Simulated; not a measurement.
**Geometry relaxation of MnCu$_{3}$ (part 1 of 3)**

MnCu$_{3}$ (P6₃/mmc, 8 atoms in the cell), computed with DFT r2SCAN, scalar-relativistic, plane waves, PAW, spin-polarised.

The structure derives from a Materials Project entry. It belongs to a series of runs on one base structure; here: the database's cell, atoms relaxed. Figures and captions count atoms from 1; the log counts them from 0 in places.

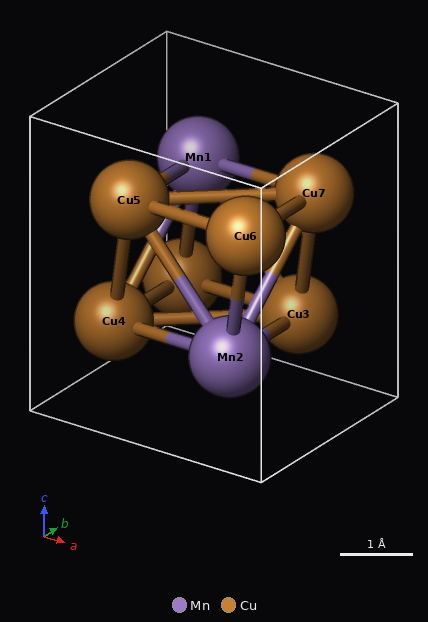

The input geometry (ball-and-stick view of the cell of the calculation, seen slightly off an axis; atoms are numbered from 1 in the order of the input). An atom can appear more than once, as a periodic image. Near neighbours in the periodic cell (some may lie outside the picture): Mn has 12 Cu at 2.60 Å; Cu has 8 Cu at 2.59 to 2.61 Å and 4 Mn at 2.60 Å.

**Input file**
```yaml
crystal:
  lattice:
    - [5.1959501313, 0.0, 0.0]
    - [-2.5979750656, 4.4998248105, 0.0]
    - [0.0, 0.0, 4.23996]
  atoms:
    - { symbol: Mn, position: [0.33333333, 0.66666667, 0.75], spin: 4.33 }
    - { symbol: Mn, position: [0.66666667, 0.33333333, 0.25], spin: 4.33 }
    - { symbol: Cu, position: [0.668147, 0.8340735, 0.25] }
    - { symbol: Cu, position: [0.1659265, 0.331853, 0.25] }
    - { symbol: Cu, position: [0.331853, 0.1659265, 0.75] }
    - { symbol: Cu, position: [0.8340735, 0.1659265, 0.75] }
    - { symbol: Cu, position: [0.8340735, 0.668147, 0.75] }
    - { symbol: Cu, position: [0.1659265, 0.8340735, 0.25] }
basis:
  ecutwfc: 500
kpoints:
  mp_grid: { grid: [12, 12, 8] }
hamiltonian:
  xc: r2scan
scf:
  occupations: { method: gaussian, width: 0.1 }
output:
  forces: true
  stress: true
  eigenvalues: true
  populations: true
magnetization:
  spin_polarized: true
relax:
  adjacent_minimum: "off"
  f_tol: 0.01
  max_steps: 40
```

Hardware: 2 threads of Intel Xeon (Granite Rapids), 32 GiB of memory available, shared host.

Run as:
```bash
dft run input.yaml --threads 2 --pin off --max-ram 5120MiB --backend cpu --events-out ev --progress --plain --runs-dir out
```

**The program's output**
```
Warning: output.stress: scf.convergence.dr2_threshold = 1e-7 eV (the SCF's general default) is looser than the 8e-10 eV advised for a printed stress (1e-10 eV for each atom of the cell: 8). What an SCF threshold leaves in a stress goes as its square root, and in the free energy as the threshold itself, and one threshold admits the most on a small cell: of the crystals measured, under no hybrid functional and no lock of the moments, on runs that ended without the residual-converged pass, on stresses that held no estimate of that error, the worst erred by over 100 MPa in a component at 1e-7 eV an atom and by under 5 at 1e-10. Every solve of this run answers to scf.convergence.dr2_threshold, and the tensor of one is reported: a single SCF on the reported geometry and on this run's grids (its basis.xc_grid and basis.ecutrho_ratio typed), with scf.convergence.dr2_threshold at 8e-10 eV or tighter, prints it and tightens no other solve. Else set scf.convergence.dr2_threshold to 8e-10 eV or tighter. The threshold is an SCF's pass mark: one that does not reach it within its budget of iterations ends unconverged, or closes short of it on a stop that the run arms, and scf.convergence.dr2_threshold's page says what that costs each kind of run
Engine: dft, x86_64-unknown-linux-gnu
Pseudopotentials: kind: paw
Pseudopotential: Mn, paw, valence charge 15, recommended cutoff 500 eV (meta_gga), Mn.paw
Pseudopotential: Cu, paw, valence charge 19, recommended cutoff 500 eV (meta_gga), Cu.paw
Functional definition: r2SCAN
  parameter k0 = 0.174
  parameter k1 = 0.065
  parameter a1 = 4.9479
  exchange = r2scan_x(k0 = k0, k1 = k1, a1 = a1)
  correlation = r2scan_c
Crystal: 8 atoms, lattice volume = 99.134 Å³
Basis set: ecut = 500 eV, 2547 PW (Γ), exchange–correlation on 160×160×128 points (64 copies of the dense FFT grid, shifted against one another)
Bands: 92, of which v1, the nominal top of the filled ones, is band 72 counted from 1 (71 counted from 0)
Symmetry: 24 space group operations
Space group: P63/mmc (ITA 194), of the structure as read, at distance tolerance 4.6e-5 Å
Magnetic group: BNS 194.263 (UNI 1493), of the structure as read, at distance tolerance 4.6e-5 Å
k-points: 95 of 1152
Non-local potential: Mn, projectors of the file, l = 0: 3, l = 1: 2, l = 2: 3, l = 3: 1
Non-local potential: Cu, projectors of the file, l = 0: 3, l = 1: 2, l = 2: 3, l = 3: 1
PAW form: soft (Blöchl's): semilocal exchange-correlation on the pseudo side does not see the compensation charge
PAW frozen core: Mn, regenerated for the run's functional (the file was generated under x = pbe(κ = 0.804, μ = 0.2195149727645171), c = pbe(β = 0.06672455060314922))
PAW frozen core: Cu, regenerated for the run's functional (the file was generated under x = pbe(κ = 0.804, μ = 0.2195149727645171), c = pbe(β = 0.06672455060314922))
PAW one-centre angular grid: Mn, 590 points (default); XC on 160 Gauss nodes
PAW one-centre angular grid: Cu, 590 points (default); XC on 160 Gauss nodes
Initial density: superposition of atomic densities (chi_scale 0.1, normalization cell)
Starting moments: Σ|m| = 8.66 μB on 2 of 8 sites
Initial wavefunctions: pseudopotential atomic-orbital guess
Functional: x = r2scan, c = r2scan; τ floored in thin density (d = 2e-4 eV/Å³)
SCF iter   1: F=—  HF=-47599.269458 eV  |F-HF|=—  |Δ(HF+E_count)|=         —  Δρ=1.40e-1 (↑9.64e-2 ↓1.40e-1)  dr2=3.88e1  dr2_τ=3.78e-2  dr2_m=4.55e-1  M=8.716 μB ∫|m|=9.190 μB  β_m=1.00  ethr=3.10e-3  ⟨swp⟩=4.1  Hψ=51373  notcnv=0  defer=166
Mixer restart at iter 1: flushing history
preconditioner: auto → Kerker (q_TF=auto, 2.903 Å⁻¹)  [metal: Δε(μ)=0.001 eV  Ē_g=9.136 eV  σ=0.100 eV  W_gap=0.01  n_scr=44 (ndim 8)  ℏωp=33.4 eV  f_vac=0.000  D(μ)=4.12/eV (n_scr^D=26)]
spin=Collinear: Kerker preconditioning applied to the charge; magnetization (m = ρ↑ − ρ↓) channel mixes plain (no charge-response kernel on spin).
SCF iter   2: F=—  HF=-47595.382861 eV  |F-HF|=—  |Δ(HF+E_count)|=    3.89e0  Δρ=1.92e-2 (↑1.92e-2 ↓1.46e-2)  dr2=1.12e0  dr2_τ=6.74e-2  dr2_m=3.08e-2  M=8.429 μB ∫|m|=9.201 μB  β_m=1.00  ethr=3.10e-3  ⟨swp⟩=2.8  Hψ=35443  notcnv=0  defer=2018  κ⁻¹=1.0e0(r=1)
SCF iter   3: F=—  HF=-47595.740140 eV  |F-HF|=—  |Δ(HF+E_count)|=   3.57e-1  Δρ=3.04e-2 (↑2.33e-2 ↓3.04e-2)  dr2=2.86e0  dr2_τ=2.14e-3  dr2_m=1.34e-2  M=8.468 μB ∫|m|=9.330 μB  β_m=1.00  ethr=7.76e-4  ⟨swp⟩=2.0  Hψ=28329  notcnv=0  defer=2048  κ⁻¹=2.9e-3(r=2)
SCF iter   4: F=—  HF=-47595.290762 eV  |F-HF|=—  |Δ(HF+E_count)|=   4.49e-1  Δρ=7.78e-3 (↑7.21e-3 ↓7.78e-3)  dr2=2.37e-1  dr2_τ=5.29e-4  dr2_m=8.78e-4  M=8.390 μB ∫|m|=9.390 μB  β_m=1.00  ethr=7.76e-4  ⟨swp⟩=2.0  Hψ=25590  notcnv=0  defer=2048  κ⁻¹=6.9e-4(r=3)
SCF iter   5: F=—  HF=-47595.243889 eV  |F-HF|=—  |Δ(HF+E_count)|=         —  Δρ=9.89e-3 (↑8.65e-3 ↓9.89e-3)  dr2=1.46e-1  dr2_τ=3.48e-4  dr2_m=5.43e-4  M=8.386 μB ∫|m|=9.394 μB  β_m=1.00  ethr=1.65e-4  ⟨swp⟩=2.0  Hψ=29302  notcnv=0  defer=2058
Mixer restart at iter 5: flushing history
SCF iter   6: F=—  HF=-47595.349180 eV  |F-HF|=—  |Δ(HF+E_count)|=   1.05e-1  Δρ=9.54e-3 (↑8.30e-3 ↓9.54e-3)  dr2=1.37e-1  dr2_τ=5.38e-4  dr2_m=4.65e-4  M=8.398 μB ∫|m|=9.378 μB  β_m=1.00  ethr=1.01e-4  ⟨swp⟩=1.3  Hψ=17578  notcnv=0  defer=2058  κ⁻¹=1.0e0(r=1)
SCF iter   7: F=—  HF=-47595.406082 eV  |F-HF|=—  |Δ(HF+E_count)|=   5.69e-2  Δρ=8.29e-3 (↑7.33e-3 ↓8.29e-3)  dr2=1.12e-1  dr2_τ=5.18e-4  dr2_m=2.77e-4  M=8.408 μB ∫|m|=9.375 μB  β_m=1.00  ethr=9.52e-5  ⟨swp⟩=1.5  Hψ=18293  notcnv=0  defer=2058  κ⁻¹=9.1e-2(r=2)
SCF iter   8: F=—  HF=-47595.498186 eV  |F-HF|=—  |Δ(HF+E_count)|=   9.21e-2  Δρ=2.61e-3 (↑2.11e-3 ↓2.61e-3)  dr2=1.70e-2  dr2_τ=3.27e-5  dr2_m=7.76e-5  M=8.442 μB ∫|m|=9.372 μB  β_m=1.00  ethr=7.75e-5  ⟨swp⟩=2.0  Hψ=26822  notcnv=0  defer=2058  κ⁻¹=6.8e-4(r=3)
SCF iter   9: F=—  HF=-47595.495479 eV  |F-HF|=—  |Δ(HF+E_count)|=   2.71e-3  Δρ=1.38e-3 (↑1.15e-3 ↓1.38e-3)  dr2=5.64e-3  dr2_τ=2.29e-5  dr2_m=3.46e-5  M=8.446 μB ∫|m|=9.371 μB  β_m=1.00  ethr=1.18e-5  ⟨swp⟩=1.0  Hψ=17480  notcnv=0  defer=2058  κ⁻¹=4.6e-4(r=4)
SCF iter  10: F=—  HF=-47595.494229 eV  |F-HF|=—  |Δ(HF+E_count)|=   1.25e-3  Δρ=3.94e-4 (↑2.99e-4 ↓3.94e-4)  dr2=2.48e-4  dr2_τ=2.95e-6  dr2_m=2.74e-6  M=8.447 μB ∫|m|=9.369 μB  β_m=1.00  ethr=3.92e-6  ⟨swp⟩=2.0  Hψ=26165  notcnv=0  defer=2058  κ⁻¹=3.0e-4(r=5)
SCF iter  11: F=—  HF=-47595.494456 eV  |F-HF|=—  |Δ(HF+E_count)|=   2.27e-4  Δρ=4.89e-4 (↑3.93e-4 ↓4.89e-4)  dr2=5.09e-4  dr2_τ=1.17e-6  dr2_m=2.79e-6  M=8.447 μB ∫|m|=9.369 μB  β_m=1.00  ethr=1.72e-7  ⟨swp⟩=2.0  Hψ=27616  notcnv=0  defer=2058  κ⁻¹=4.5e-5(r=6)
SCF iter  12: F=—  HF=-47595.494433 eV  |F-HF|=—  |Δ(HF+E_count)|=   2.33e-5  Δρ=1.31e-4 (↑1.03e-4 ↓1.31e-4)  dr2=4.92e-5  dr2_τ=1.30e-7  dr2_m=4.40e-7  M=8.446 μB ∫|m|=9.369 μB  β_m=1.00  ethr=1.72e-7  ⟨swp⟩=2.0  Hψ=27581  notcnv=0  defer=2058  κ⁻¹=3.0e-5(r=7)
SCF iter  13: F=—  HF=-47595.494433 eV  |F-HF|=—  |Δ(HF+E_count)|=   3.05e-7  Δρ=5.35e-5 (↑5.35e-5 ↓4.83e-5)  dr2=4.93e-6  dr2_τ=4.11e-8  dr2_m=8.39e-8  M=8.447 μB ∫|m|=9.369 μB  β_m=1.00  ethr=3.41e-8  ⟨swp⟩=2.0  Hψ=27614  notcnv=0  defer=2058  κ⁻¹=5.3e-6(r=8)
SCF iter  14: F=—  HF=-47595.494436 eV  |F-HF|=—  |Δ(HF+E_count)|=   3.54e-6  Δρ=4.10e-5 (↑4.10e-5 ↓3.05e-5)  dr2=3.14e-6  dr2_τ=3.06e-8  dr2_m=6.05e-8  M=8.447 μB ∫|m|=9.369 μB  β_m=1.00  ethr=3.42e-9  ⟨swp⟩=2.0  Hψ=25106  notcnv=0  defer=2058  κ⁻¹=1.1e-6(r=8)
SCF iter  15: F=—  HF=-47595.494439 eV  |F-HF|=—  |Δ(HF+E_count)|=   2.59e-6  Δρ=1.44e-5 (↑1.44e-5 ↓1.31e-5)  dr2=4.97e-7  dr2_τ=5.38e-9  dr2_m=1.26e-8  M=8.447 μB ∫|m|=9.369 μB  β_m=1.00  ethr=2.18e-9  ⟨swp⟩=2.0  Hψ=30624  notcnv=0  defer=2058  κ⁻¹=2.3e-7(r=8)
SCF iter  16: F=-47595.494438 eV  HF=-47595.494439 eV  |F-HF|=7.48e-7  |Δ(HF+E_count)|=   2.02e-8  Δρ=2.89e-5 (↑2.23e-5 ↓2.89e-5)  dr2=1.74e-6  dr2_τ=3.14e-9  dr2_m=1.32e-8  M=8.447 μB ∫|m|=9.369 μB  ethr=3.45e-10  ⟨swp⟩=7.6  Hψ=77342  notcnv=0
SCF 1 converged in 16 iterations: F = -47595.494438 eV  dr2 = 1.74e-6
  greatest PAW one-centre occupation: 1.003 electrons in one spin orbital (limit 2), on the Mn atom at site 1 (counted from 0), in its partial waves of l = 1
relax step   1: F+E_penalty+E_count = -47595.49443796 eV  Δ(F+E_penalty+E_count) = +0.000e0 eV  max|allowed force component| = 2.197e-1 eV/Å  Δτ_max = 0.0000 Å  (16 SCF iters, dr2 threshold 2.50e-6 eV, accepted)
Initial density: handed on by an earlier stage of this run
Starting moments: Σ|m| = 8.66 μB on 2 of 8 sites; this step starts from the density that it was given
Initial wavefunctions: those handed on with the density
iter 1 solved again at ethr=1.40e-6 eV; its pass at ethr=3.10e-3 eV (dr2=2.01e-3 eV) is discarded
SCF iter   1: F=—  HF=-47595.482934 eV  |F-HF|=—  |Δ(HF+E_count)|=         —  Δρ=1.19e-3 (↑5.68e-4 ↓1.19e-3)  dr2=2.00e-3  dr2_τ=6.09e-3  dr2_m=2.24e-4  M=8.457 μB ∫|m|=9.377 μB  β_m=1.00  ethr=1.40e-6  ⟨swp⟩=2.0  Hψ=50497  notcnv=0  defer=2052
preconditioner: auto → Kerker (q_TF=auto, 2.572 Å⁻¹)  [metal: Δε(μ)=0.002 eV  Ē_g=9.993 eV  σ=0.100 eV  W_gap=0.01  n_scr=26 (ndim 8)  ℏωp=33.4 eV  f_vac=0.000  D(μ)=3.01/eV (n_scr^D=20)]
spin=Collinear: Kerker preconditioning applied to the charge; magnetization (m = ρ↑ − ρ↓) channel mixes plain (no charge-response kernel on spin).
SCF iter   2: F=—  HF=-47595.502587 eV  |F-HF|=—  |Δ(HF+E_count)|=   1.97e-2  Δρ=4.21e-4 (↑4.20e-4 ↓4.21e-4)  dr2=2.93e-4  dr2_τ=1.01e-5  dr2_m=2.87e-6  M=8.455 μB ∫|m|=9.375 μB  β_m=1.00  ethr=1.39e-6  ⟨swp⟩=2.0  Hψ=31220  notcnv=0  defer=2052  κ⁻¹=1.0e0(r=1)
SCF iter   3: F=—  HF=-47595.502634 eV  |F-HF|=—  |Δ(HF+E_count)|=   4.68e-5  Δρ=3.09e-4 (↑3.09e-4 ↓3.09e-4)  dr2=1.79e-4  dr2_τ=7.29e-7  dr2_m=4.64e-8  M=8.455 μB ∫|m|=9.375 μB  β_m=1.00  ethr=2.04e-7  ⟨swp⟩=1.0  Hψ=17481  notcnv=0  defer=2052  κ⁻¹=2.9e-3(r=2)
SCF iter   4: F=—  HF=-47595.502658 eV  |F-HF|=—  |Δ(HF+E_count)|=   2.43e-5  Δρ=8.80e-5 (↑7.56e-5 ↓8.80e-5)  dr2=4.46e-5  dr2_τ=1.05e-7  dr2_m=2.06e-7  M=8.456 μB ∫|m|=9.376 μB  β_m=1.00  ethr=1.25e-7  ⟨swp⟩=2.9  Hψ=32665  notcnv=0  defer=2052  κ⁻¹=3.9e-4(r=3)
SCF iter   5: F=—  HF=-47595.502668 eV  |F-HF|=—  |Δ(HF+E_count)|=   9.95e-6  Δρ=5.44e-5 (↑4.79e-5 ↓5.44e-5)  dr2=2.46e-5  dr2_τ=1.66e-8  dr2_m=7.38e-8  M=8.457 μB ∫|m|=9.376 μB  β_m=1.00  ethr=3.10e-8  ⟨swp⟩=1.1  Hψ=17491  notcnv=0  defer=2052  κ⁻¹=3.2e-4(r=4)
SCF iter   6: F=—  HF=-47595.502668 eV  |F-HF|=—  |Δ(HF+E_count)|=   7.03e-7  Δρ=2.46e-5 (↑2.46e-5 ↓2.45e-5)  dr2=6.10e-6  dr2_τ=2.91e-8  dr2_m=1.52e-8  M=8.458 μB ∫|m|=9.377 μB  β_m=1.00  ethr=1.71e-8  ⟨swp⟩=2.2  Hψ=23495  notcnv=0  defer=2052  κ⁻¹=1.2e-4(r=5)
SCF iter   7: F=—  HF=-47595.502665 eV  |F-HF|=—  |Δ(HF+E_count)|=   2.82e-6  Δρ=2.88e-5 (↑1.95e-5 ↓2.88e-5)  dr2=9.86e-7  dr2_τ=2.46e-8  dr2_m=3.50e-8  M=8.458 μB ∫|m|=9.377 μB  β_m=1.00  ethr=4.23e-9  ⟨swp⟩=2.0  Hψ=25100  notcnv=0  defer=2052  κ⁻¹=2.4e-5(r=6)
SCF iter   8: F=—  HF=-47595.502667 eV  |F-HF|=—  |Δ(HF+E_count)|=   2.05e-6  Δρ=7.95e-6 (↑7.95e-6 ↓6.90e-6)  dr2=1.29e-7  dr2_τ=8.81e-10  dr2_m=4.55e-9  M=8.458 μB ∫|m|=9.377 μB  β_m=1.00  ethr=6.85e-10  ⟨swp⟩=2.0  Hψ=28159  notcnv=0  defer=2052  κ⁻¹=2.5e-6(r=7)
SCF iter   9: F=-47595.502666 eV  HF=-47595.502668 eV  |F-HF|=1.88e-6  |Δ(HF+E_count)|=   1.13e-6  Δρ=2.48e-5 (↑1.96e-5 ↓2.48e-5)  dr2=2.24e-6  dr2_τ=5.32e-9  dr2_m=1.69e-8  M=8.458 μB ∫|m|=9.377 μB  ethr=8.97e-11  ⟨swp⟩=6.8  Hψ=61785  notcnv=0
SCF 2 converged in 9 iterations: F = -47595.502666 eV  dr2 = 2.24e-6
relax step   2: F+E_penalty+E_count = -47595.50266611 eV  Δ(F+E_penalty+E_count) = -8.228e-3 eV  max|allowed force component| = 1.416e-1 eV/Å  Δτ_max = 0.0076 Å  (9 SCF iters, dr2 threshold 3.02e-6 eV, accepted)
SCF iter   1: F=—  HF=-47595.444069 eV  |F-HF|=—  |Δ(HF+E_count)|=         —  Δρ=2.13e-3 (↑1.04e-3 ↓2.13e-3)  dr2=6.47e-3  dr2_τ=2.00e-2  dr2_m=7.12e-4  M=8.475 μB ∫|m|=9.391 μB  β_m=1.00  ethr=4.56e-5  ⟨swp⟩=3.3  Hψ=32207  notcnv=0  defer=2050
preconditioner: auto → Kerker (q_TF=auto, 2.572 Å⁻¹)  [metal: Δε(μ)=0.007 eV  Ē_g=9.992 eV  σ=0.100 eV  W_gap=0.04  n_scr=26 (ndim 8)  ℏωp=33.4 eV  f_vac=0.000  D(μ)=2.97/eV (n_scr^D=20)]
spin=Collinear: Kerker preconditioning applied to the charge; magnetization (m = ρ↑ − ρ↓) channel mixes plain (no charge-response kernel on spin).
SCF iter   2: F=—  HF=-47595.508250 eV  |F-HF|=—  |Δ(HF+E_count)|=   6.42e-2  Δρ=7.67e-4 (↑7.67e-4 ↓7.58e-4)  dr2=9.56e-4  dr2_τ=3.30e-5  dr2_m=8.44e-6  M=8.471 μB ∫|m|=9.387 μB  β_m=1.00  ethr=4.49e-6  ⟨swp⟩=2.0  Hψ=34474  notcnv=0  defer=2050  κ⁻¹=1.0e0(r=1)
SCF iter   3: F=—  HF=-47595.508389 eV  |F-HF|=—  |Δ(HF+E_count)|=   1.39e-4  Δρ=5.61e-4 (↑5.61e-4 ↓5.61e-4)  dr2=5.90e-4  dr2_τ=2.37e-6  dr2_m=3.18e-7  M=8.472 μB ∫|m|=9.387 μB  β_m=1.00  ethr=6.64e-7  ⟨swp⟩=1.0  Hψ=17480  notcnv=0  defer=2050  κ⁻¹=2.9e-3(r=2)
SCF iter   4: F=—  HF=-47595.508460 eV  |F-HF|=—  |Δ(HF+E_count)|=   7.07e-5  Δρ=1.54e-4 (↑1.42e-4 ↓1.54e-4)  dr2=1.42e-4  dr2_τ=3.02e-7  dr2_m=2.67e-7  M=8.474 μB ∫|m|=9.388 μB  β_m=1.00  ethr=4.10e-7  ⟨swp⟩=2.9  Hψ=32818  notcnv=0  defer=2050  κ⁻¹=4.2e-4(r=3)
SCF iter   5: F=—  HF=-47595.508492 eV  |F-HF|=—  |Δ(HF+E_count)|=   3.21e-5  Δρ=9.21e-5 (↑8.23e-5 ↓9.21e-5)  dr2=7.77e-5  dr2_τ=5.92e-8  dr2_m=2.29e-7  M=8.475 μB ∫|m|=9.388 μB  β_m=1.00  ethr=9.89e-8  ⟨swp⟩=1.0  Hψ=17482  notcnv=0  defer=2050  κ⁻¹=1.4e-4(r=4)
SCF iter   6: F=—  HF=-47595.508482 eV  |F-HF|=—  |Δ(HF+E_count)|=   1.06e-5  Δρ=4.63e-5 (↑3.68e-5 ↓4.63e-5)  dr2=5.65e-6  dr2_τ=1.09e-7  dr2_m=1.43e-7  M=8.477 μB ∫|m|=9.389 μB  β_m=1.00  ethr=5.40e-8  ⟨swp⟩=2.0  Hψ=25096  notcnv=0  defer=2050  κ⁻¹=2.3e-5(r=5)
SCF iter   7: F=—  HF=-47595.508482 eV  |F-HF|=—  |Δ(HF+E_count)|=   4.84e-7  Δρ=3.69e-5 (↑2.90e-5 ↓3.69e-5)  dr2=1.77e-6  dr2_τ=3.44e-8  dr2_m=2.54e-8  M=8.477 μB ∫|m|=9.389 μB  β_m=1.00  ethr=3.92e-9  ⟨swp⟩=2.0  Hψ=27585  notcnv=0  defer=2050  κ⁻¹=1.5e-5(r=6)
SCF iter   8: F=—  HF=-47595.508487 eV  |F-HF|=—  |Δ(HF+E_count)|=   5.19e-6  Δρ=1.28e-5 (↑1.28e-5 ↓1.08e-5)  dr2=3.62e-7  dr2_τ=2.80e-9  dr2_m=1.16e-8  M=8.476 μB ∫|m|=9.389 μB  β_m=1.00  ethr=1.23e-9  ⟨swp⟩=2.0  Hψ=28359  notcnv=0  defer=2050  κ⁻¹=4.8e-6(r=7)
SCF iter   9: F=—  HF=-47595.508489 eV  |F-HF|=—  |Δ(HF+E_count)|=   1.38e-6  Δρ=8.07e-6 (↑8.07e-6 ↓7.77e-6)  dr2=2.38e-7  dr2_τ=1.07e-9  dr2_m=2.31e-9  M=8.476 μB ∫|m|=9.389 μB  β_m=1.00  ethr=2.51e-10  ⟨swp⟩=2.0  Hψ=25684  notcnv=0  defer=2050  κ⁻¹=5.5e-7(r=8)
SCF iter  10: F=—  HF=-47595.508489 eV  |F-HF|=—  |Δ(HF+E_count)|=   8.47e-8  Δρ=7.74e-6 (↑7.74e-6 ↓7.47e-6)  dr2=2.21e-7  dr2_τ=1.01e-9  dr2_m=1.93e-9  M=8.476 μB ∫|m|=9.389 μB  β_m=1.00  ethr=1.65e-10  ⟨swp⟩=1.0  Hψ=17480  notcnv=0  defer=2050  κ⁻¹=2.3e-7(r=8)
SCF iter  11: F=-47595.508489 eV  HF=-47595.508490 eV  |F-HF|=4.87e-7  |Δ(HF+E_count)|=   8.67e-7  Δρ=1.38e-5 (↑8.50e-6 ↓1.38e-5)  dr2=5.74e-7  dr2_τ=2.00e-9  dr2_m=8.39e-9  M=8.476 μB ∫|m|=9.389 μB  ethr=1.53e-10  ⟨swp⟩=7.1  Hψ=67283  notcnv=0
SCF 3 converged in 11 iterations: F = -47595.508489 eV  dr2 = 5.74e-7
relax step   3: F+E_penalty+E_count = -47595.50848916 eV  Δ(F+E_penalty+E_count) = -5.823e-3 eV  max|allowed force component| = 1.238e-3 eV/Å  Δτ_max = 0.0138 Å  (11 SCF iters, dr2 threshold 1.25e-6 eV, accepted)
iter 1 solved again at ethr=2.26e-11 eV; its pass at ethr=3.10e-3 eV (dr2=3.25e-8 eV) is discarded
```

The r2SCAN relaxation behind this (8 atoms in its input) needed 4.2 min on 2 threads of Intel Xeon 6975P-C (Granite Rapids). The machine was shared, so the time is rough. The program was a development build.
